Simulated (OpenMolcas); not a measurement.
## Pr³⁺: multiconfigurational calculation

Pr³⁺, among 7 point charges of −1.5 e at 2.3 Å, pentagonal bipyramid (D5h), axial distortion 1.09, whose field is part of the energies. Computed at this level: state-averaged CASSCF, active space 2 electrons in the shell 4f, basis ANO-RCC-VTZP, DKH2 scalar Hamiltonian, spin-orbit coupling by RASSI with atomic mean-field integrals (OpenMolcas).

## Output (extracts)
```
--- SEWARD ---
Basis set label: PR.ANO-RCC...8S7P5D3F2G1H.

      Electronic valence basis set:
      ------------------
      Associated Effective Charge  59.000000 au
      Associated Actual Charge     59.000000 au
      Nuclear Model: Point charge

      Shell  nPrim  nBasis  Cartesian Spherical Contaminant
         s      25       8        X
         p      22       7        X
         d      15       5                 X
         f      11       3                 X
         g       4       2                 X
         h       2       1                 X
                  Relativistic Douglas-Kroll-Hess integrals:
                    - DKH order of Hamiltonian: 2
                    - DKH order of Properties : 0
                  Atomic mean-field integrals
--- RASSCF ---
Wave function specifications:
      -----------------------------

      Number of closed shell electrons          54
      Number of electrons in active shells       2
      Max number of holes in RAS1 space          0
      Max nr of electrons in RAS3 space          0
      Number of inactive orbitals               27
      Number of active orbitals                  7
      Number of secondary orbitals              70
      Spin quantum number                      1.0
      State symmetry                             1
Orbital specifications:
      -----------------------

      Symmetry species                           1
                                                 a
      Frozen orbitals                            0
      Inactive orbitals                         27
      Active orbitals                            7
      RAS1 orbitals                              0
      RAS2 orbitals                              7
      RAS3 orbitals                              0
      Secondary orbitals                        70
      Deleted orbitals                           0
      Number of basis functions                104
      Number of CSFs                            21
      Number of root(s) required                21
      Iter CI   SX   CI       RASSCF       Energy    max ROT     max BLB   max BLB  Level Ln srch  Step   QN
          iter iter root      energy       change     param      element    value   shift minimum  type update
 Nr of preliminary CI iterations:   1
      Total energies have been shifted. Add                -9000.00 au
        1   1   14    0  -235.48023157    0.00E+00  -6.97E-02   25  41 1 -1.94E-01*  0.53   0.00    SX    NO
        2   1   14    0  -235.53567722   -5.54E-02*  1.95E-02   22  55 1  5.32E-02*  0.72   0.00    SX    NO
        3   1   13    0  -235.54093480   -5.26E-03*  3.70E-03   26  42 1 -1.73E-02*  0.68   0.00    SX    NO
        4   1   12    0  -235.54153545   -6.01E-04*  2.03E-03   25  44 1 -5.30E-03*  0.69   0.00    SX    NO
        5   1   11    0  -235.54162173   -8.63E-05*  1.04E-03   26  39 1  2.53E-03*  0.69   1.27    QN   YES
        6   1   10    0  -235.54164028   -1.85E-05* -2.98E-04   25  32 1 -6.17E-04*  0.69   1.10    QN   YES
        7   1   10    0  -235.54164091   -6.26E-07* -1.44E-04   25  32 1 -2.79E-04*  0.69   1.48    LS   YES
        8   1    8    0  -235.54164098   -7.43E-08*  6.66E-05   26  39 1 -2.16E-04*  0.69   1.00    QN   YES
        9   1    6    0  -235.54164108   -9.76E-08*  3.46E-05   26  39 1 -7.77E-05   0.69   1.52    LS   YES
       10   1    5    0  -235.54164109   -1.29E-08*  7.50E-06   27  31 1  2.35E-05   0.69   1.00    QN   YES
       11   1    5    0  -235.54164109   -1.37E-09  -7.07E-06   27  31 1  1.32E-05   0.69   1.65    QN   YES
      Convergence after 11 iterations
       12   1    5    0  -235.54164109   -3.06E-10  -7.07E-06   27  31 1  3.38E-06   0.69   1.65    QN   YES
      Natural orbitals and occupation numbers for root  1
      sym 1:   0.013819   0.013819   0.633357  -0.000000   0.633357   0.352824   0.352824
      Natural orbitals and occupation numbers for root  2
      sym 1:   0.017838  -0.000000   0.617303   0.617303   0.364859   0.017838   0.364859
      Natural orbitals and occupation numbers for root  3
      sym 1:  -0.000000   0.364859   0.017838   0.017838   0.617303   0.617303   0.364859
::    RASSCF root number  1 Total energy:  -9235.57263648
::    RASSCF root number  2 Total energy:  -9235.57210231
::    RASSCF root number  3 Total energy:  -9235.57210231
::    RASSCF root number  4 Total energy:  -9235.57062587
::    RASSCF root number  5 Total energy:  -9235.57062587
::    RASSCF root number  6 Total energy:  -9235.56844802
::    RASSCF root number  7 Total energy:  -9235.56844802
::    RASSCF root number  8 Total energy:  -9235.56607924
::    RASSCF root number  9 Total energy:  -9235.56607899
::    RASSCF root number 10 Total energy:  -9235.56601808
::    RASSCF root number 11 Total energy:  -9235.56601808
::    RASSCF root number 12 Total energy:  -9235.54259739
::    RASSCF root number 13 Total energy:  -9235.54259739
::    RASSCF root number 14 Total energy:  -9235.54202060
::    RASSCF root number 15 Total energy:  -9235.54115494
::    RASSCF root number 16 Total energy:  -9235.54115494
::    RASSCF root number 17 Total energy:  -9235.54032667
::    RASSCF root number 18 Total energy:  -9235.54032667
::    RASSCF root number 19 Total energy:  -9235.44443079
::    RASSCF root number 20 Total energy:  -9235.44443079
::    RASSCF root number 21 Total energy:  -9235.43623951
--- RASSCF ---
Wave function specifications:
      -----------------------------

      Number of closed shell electrons          54
      Number of electrons in active shells       2
      Max number of holes in RAS1 space          0
      Max nr of electrons in RAS3 space          0
      Number of inactive orbitals               27
      Number of active orbitals                  7
      Number of secondary orbitals              70
      Spin quantum number                      0.0
      State symmetry                             1
Orbital specifications:
      -----------------------

      Symmetry species                           1
                                                 a
      Frozen orbitals                            0
      Inactive orbitals                         27
      Active orbitals                            7
      RAS1 orbitals                              0
      RAS2 orbitals                              7
      RAS3 orbitals                              0
      Secondary orbitals                        70
      Deleted orbitals                           0
      Number of basis functions                104
      Number of CSFs                            28
      Number of root(s) required                28
      Iter CI   SX   CI       RASSCF       Energy    max ROT     max BLB   max BLB  Level Ln srch  Step   QN
          iter iter root      energy       change     param      element    value   shift minimum  type update
 Nr of preliminary CI iterations:   1
        1   1    0    0 -9235.47767874    0.00E+00   0.00E+00   32  66 1 -5.01E-03*  0.00   0.00    SX    NO
      Natural orbitals and occupation numbers for root  1
      sym 1:   0.089678   0.644395   0.089678   0.644395   0.016108   0.499637   0.016108
      Natural orbitals and occupation numbers for root  2
      sym 1:   0.066192   0.539196  -0.000000   0.539196   0.394612   0.066192   0.394612
      Natural orbitals and occupation numbers for root  3
      sym 1:  -0.000000   0.394612   0.066192   0.066192   0.539196   0.539196   0.394612
::    RASSCF root number  1 Total energy:  -9235.54025540
::    RASSCF root number  2 Total energy:  -9235.53945104
::    RASSCF root number  3 Total energy:  -9235.53945104
::    RASSCF root number  4 Total energy:  -9235.53771199
::    RASSCF root number  5 Total energy:  -9235.53771199
::    RASSCF root number  6 Total energy:  -9235.53753675
::    RASSCF root number  7 Total energy:  -9235.53753675
::    RASSCF root number  8 Total energy:  -9235.53643571
::    RASSCF root number  9 Total energy:  -9235.53643571
::    RASSCF root number 10 Total energy:  -9235.47455783
::    RASSCF root number 11 Total energy:  -9235.47455783
::    RASSCF root number 12 Total energy:  -9235.47312935
::    RASSCF root number 13 Total energy:  -9235.47312935
::    RASSCF root number 14 Total energy:  -9235.46902281
::    RASSCF root number 15 Total energy:  -9235.45637269
::    RASSCF root number 16 Total energy:  -9235.45637269
::    RASSCF root number 17 Total energy:  -9235.45636373
::    RASSCF root number 18 Total energy:  -9235.45617878
::    RASSCF root number 19 Total energy:  -9235.45617878
::    RASSCF root number 20 Total energy:  -9235.45540282
::    RASSCF root number 21 Total energy:  -9235.45540282
::    RASSCF root number 22 Total energy:  -9235.45343833
::    RASSCF root number 23 Total energy:  -9235.45343833
::    RASSCF root number 24 Total energy:  -9235.44960146
::    RASSCF root number 25 Total energy:  -9235.44959110
::    RASSCF root number 26 Total energy:  -9235.44211480
::    RASSCF root number 27 Total energy:  -9235.44211480
::    RASSCF root number 28 Total energy:  -9235.28551019
--- RASSI ---
SPIN-FREE ENERGIES:
  (Shifted by EMIN (a.u.) =      -9235.5726364822)

 SF State       Relative EMIN(au)   Rel lowest level(eV)    D:o, cm**(-1)      L_eff

     1             0.0000000000        0.0000000000              0.0000         5.0
     2             0.0005341744        0.0145356267            117.2377         5.0
     3             0.0005341744        0.0145356267            117.2377         5.0
     4             0.0020106133        0.0547115746            441.2786         5.0
     5             0.0020106133        0.0547115746            441.2786         5.0
     6             0.0041884647        0.1139739305            919.2617         5.0
     7             0.0041884647        0.1139739305            919.2617         5.0
     8             0.0065572405        0.1784316036           1439.1479         5.0
     9             0.0065574929        0.1784384721           1439.2033         5.0
    10             0.0066184020        0.1800958938           1452.5713         5.0
    11             0.0066184020        0.1800958938           1452.5713         5.0
    12             0.0300390909        0.8174053037           6592.8184         3.0
    13             0.0300390909        0.8174053037           6592.8184         3.0
    14             0.0306158831        0.8331006194           6719.4096         3.0
    15             0.0314815380        0.8566562908           6909.3990         3.0
    16             0.0314815380        0.8566562908           6909.3990         3.0
    17             0.0323098105        0.8791947322           7091.1837         3.0
    18             0.0323098105        0.8791947322           7091.1837         3.0
    22             0.0323810821        0.8811341318           7106.8261         4.0
    23             0.0331854432        0.9030219115           7283.3629         4.0
    24             0.0331854432        0.9030219115           7283.3629         4.0
    25             0.0349244907        0.9503438052           7665.0397         4.0
    26             0.0349244907        0.9503438052           7665.0397         4.0
    27             0.0350997309        0.9551123340           7703.5005         4.0
    28             0.0350997309        0.9551123340           7703.5005         4.0
    29             0.0362007697        0.9850731255           7945.1506         4.0
    30             0.0362007697        0.9850731255           7945.1506         4.0
    31             0.0980786546        2.6688561541          21525.7766         2.0
    32             0.0980786546        2.6688561541          21525.7766         2.0
    33             0.0995071369        2.7077271358          21839.2922         2.0
    34             0.0995071369        2.7077271358          21839.2922         2.0
    35             0.1036136765        2.8194717714          22740.5735         2.1
    36             0.1162637963        3.1636990667          25516.9538         6.0
    37             0.1162637963        3.1636990667          25516.9538         6.0
    38             0.1162727565        3.1639428880          25518.9204         6.0
    39             0.1164577055        3.1689756056          25559.5120         6.0
    40             0.1164577055        3.1689756056          25559.5120         6.0
    41             0.1172336663        3.1900905745          25729.8157         6.0
    42             0.1172336663        3.1900905745          25729.8157         6.0
    43             0.1191981534        3.2435469917          26160.9708         6.0
Eigenvalues of complex Hamiltonian:
   -----------------------------------
  (Shifted by EMIN (a.u.) =      -9235.5726364822)

 SO State       Relative EMIN(au)   Rel lowest level(eV)    D:o, cm**(-1)     J-value

     1            -0.0119012339        0.0000000000              0.0000         4.0
     2            -0.0112386798        0.0180290158            145.4138         3.9
     3            -0.0112386798        0.0180290156            145.4138         3.9
     4            -0.0093958657        0.0681745424            549.8648         3.5
     5            -0.0093958657        0.0681745423            549.8648         3.5
     6            -0.0067975006        0.1388796571           1120.1400         2.9
     7            -0.0067975006        0.1388796572           1120.1400         2.9
     8            -0.0058447706        0.1648047626           1329.2401         1.6
     9            -0.0058447706        0.1648047626           1329.2401         1.6
    10            -0.0013146510        0.2880755967           2323.4864         5.0
    11            -0.0008846915        0.2997753910           2417.8516         4.9
    12            -0.0008846915        0.2997753914           2417.8516         4.9
    13             0.0003683826        0.3338732740           2692.8696         4.6
    14             0.0003683826        0.3338732738           2692.8696         4.6
    15             0.0022181249        0.3842073255           3098.8411         4.1
    16             0.0022181249        0.3842073256           3098.8411         4.1
    17             0.0039323316        0.4308532669           3475.0660         3.3
    18             0.0039323316        0.4308532669           3475.0660         3.3
    19             0.0047276280        0.4524943841           3649.6133         1.8
    20             0.0047278393        0.4525001342           3649.6597         1.8
    21             0.0093019289        0.5769674536           4653.5563         6.0
    22             0.0096664891        0.5868876403           4733.5680         5.9
    23             0.0096664891        0.5868876401           4733.5680         5.9
    24             0.0106960946        0.6149046342           4959.5403         5.6
    25             0.0106960946        0.6149046341           4959.5403         5.6
    26             0.0122495092        0.6571751979           5300.4754         5.2
    27             0.0122495092        0.6571751978           5300.4754         5.2
    28             0.0141018297        0.7075794085           5707.0128         4.6
    29             0.0141018297        0.7075794085           5707.0128         4.6
    30             0.0157046952        0.7511955985           6058.8011         2.0
    31             0.0157046952        0.7511955985           6058.8011         2.0
    32             0.0157537351        0.7525300427           6069.5641         3.7
    33             0.0157537949        0.7525316694           6069.5772         3.7
    34             0.0219752928        0.9218272520           7435.0382         1.1
    35             0.0219752928        0.9218272520           7435.0382         1.1
    36             0.0226283572        0.9395980401           7578.3693         2.0
    37             0.0231448359        0.9536521424           7691.7233         1.8
    38             0.0231448359        0.9536521423           7691.7233         1.8
    39             0.0278573869        1.0818871862           8726.0086         4.0
    40             0.0282891811        1.0936369073           8820.7765         3.8
    41             0.0282891811        1.0936369074           8820.7765         3.8
Weights of the five most important spin-orbit-free states for each spin-orbit state.

 SO State  Total energy (au)           Spin-free states, spin, and weights
 -------------------------------------------------------------------------------------------------------
    1        -0.011901       1 1.0  0.4526    2 1.0  0.2614    3 1.0  0.2614   22 0.0  0.0242   14 1.0  0.0004
    2        -0.011239       3 1.0  0.4455    1 1.0  0.2202    5 1.0  0.1549    4 1.0  0.1549   23 0.0  0.0236
    3        -0.011239       2 1.0  0.4455    1 1.0  0.2202    4 1.0  0.1549    5 1.0  0.1549   24 0.0  0.0236
    4        -0.009396       5 1.0  0.3144    6 1.0  0.1907    7 1.0  0.1907    4 1.0  0.1065    3 1.0  0.0867
    5        -0.009396       4 1.0  0.3144    6 1.0  0.1907    7 1.0  0.1907    5 1.0  0.1065    3 1.0  0.0867
    6        -0.006798       6 1.0  0.3507   10 1.0  0.2520   11 1.0  0.2520    4 1.0  0.0564    5 1.0  0.0564
    7        -0.006798       7 1.0  0.3507   11 1.0  0.2520   10 1.0  0.2520    5 1.0  0.0564    4 1.0  0.0564
    8        -0.005845       8 1.0  0.3909    9 1.0  0.3909   10 1.0  0.0825   11 1.0  0.0792   27 0.0  0.0149
    9        -0.005845       8 1.0  0.3909    9 1.0  0.3909   11 1.0  0.0825   10 1.0  0.0792   28 0.0  0.0149
   10        -0.001315       2 1.0  0.5000    3 1.0  0.5000   15 1.0  0.0000   16 1.0  0.0000   20 1.0  0.0000
   11        -0.000885       1 1.0  0.4981    4 1.0  0.2465    5 1.0  0.2465    3 1.0  0.0086   23 0.0  0.0002
   12        -0.000885       1 1.0  0.4981    5 1.0  0.2465    4 1.0  0.2465    2 1.0  0.0086   24 0.0  0.0002
```

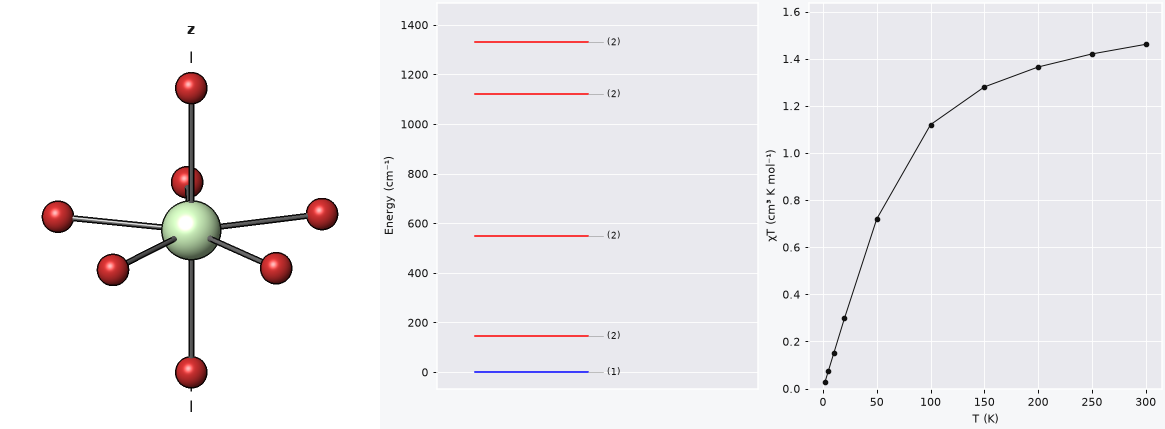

*Pr³⁺ (4f²) among 7 point charges of −1.5 e at 2.3 Å, arranged as: pentagonal bipyramid (D5h), axial distortion 1.09, with its levels and susceptibility. Labels give the representation in O, Td, D4 or D3 as the site allows (double group for half-integer spin) where it could be assigned and, in brackets, the degeneracy; spin-free states, where drawn, share the zero of the spin-orbit levels. Powder susceptibility by Van Vleck's formula.*

The ground level is non-degenerate, 98 % from states of spin multiplicity 3 (of the 28 states of multiplicity 1, 27 enter the spin-orbit step), effective J = 3.99, with |mJ| = 0 the largest share (100 %). The next level lies at 145 cm⁻¹. The lowest J multiplet spreads over 1,330 cm⁻¹. χT is 0.0299 cm³ K mol⁻¹ at 2 K and 1.46 at 300 K, an effective moment of 3.42 μB.

## Input file
```
&GATEWAY
Coord
1

Pr 0.0 0.0 0.0
Basis=ANO-RCC-VTZP
Group=NoSym
NoMove
AngMom=0.0 0.0 0.0
AMFI
XField
7 Angstrom 0
2.300000 0.000000 0.000000 -1.500000
0.710739 2.187430 0.000000 -1.500000
-1.860739 1.351906 0.000000 -1.500000
-1.860739 -1.351906 0.000000 -1.500000
0.710739 -2.187430 0.000000 -1.500000
0.000000 0.000000 2.507000 -1.500000
0.000000 0.000000 -2.507000 -1.500000
&SEWARD
&RASSCF
FileOrb=start.orb
Symmetry=1
Spin=3
nActEl=2 0 0
Inactive=27
Ras2=7
CIRoot=21 21 1
SDav=21
CIMx=300
Iter=120 100
PrWF=0.3
OrbListing=Nothing
MaxOrb=0
>>> COPY $Project.JobIph JOB001
&RASSCF
FileOrb=start.orb
Symmetry=1
Spin=1
nActEl=2 0 0
Inactive=27
Ras2=7
CIRoot=28 28 1
SDav=28
CIMx=300
Iter=120 100
PrWF=0.3
OrbListing=Nothing
MaxOrb=0
CIOnly
>>> COPY $Project.JobIph JOB002
&RASSI
NrOfJobIphs=2 21 27
1 2 3 4 5 6 7 8 9 10 11 12 13 14 15 16 17 18 19 20 21
1 2 3 4 5 6 7 8 9 10 11 12 13 14 15 16 17 18 19 20 21 22 23 24 25 26 27
IphNames
JOB001
JOB002
EJob
SpinOrbit
DIPRint=1.0
SOCoupling=1000.0
Subsets=2
Property=9
'ANGMOM' 1 'ANGMOM' 2 'ANGMOM' 3 'MLTPL  1' 1 'MLTPL  1' 2 'MLTPL  1' 3
'AMFI' 1 'AMFI' 2 'AMFI' 3
SOProperty=3
'ANGMOM' 1 'ANGMOM' 2 'ANGMOM' 3
```

The file start.orb holds starting orbitals from an earlier step. A driver script formed the levels outside the program, from RASSI's spin-orbit matrix and the active-space energies, averaged over the components of each term or state.

## Key numbers

- outcome: converged
- energy of the lowest spin-free term: −9235.57264 hartree
- energy of the lowest spin-orbit level: −9235.58454 hartree
- largest spread among components of a term: 0.1 cm⁻¹
- hardware: 1 CPU thread, shared host
- wall time: 18 s

## Notes

Without dynamic correlation the splittings between terms come out too large, often by 20 to 50 %. Caveats: point charges have no covalency.
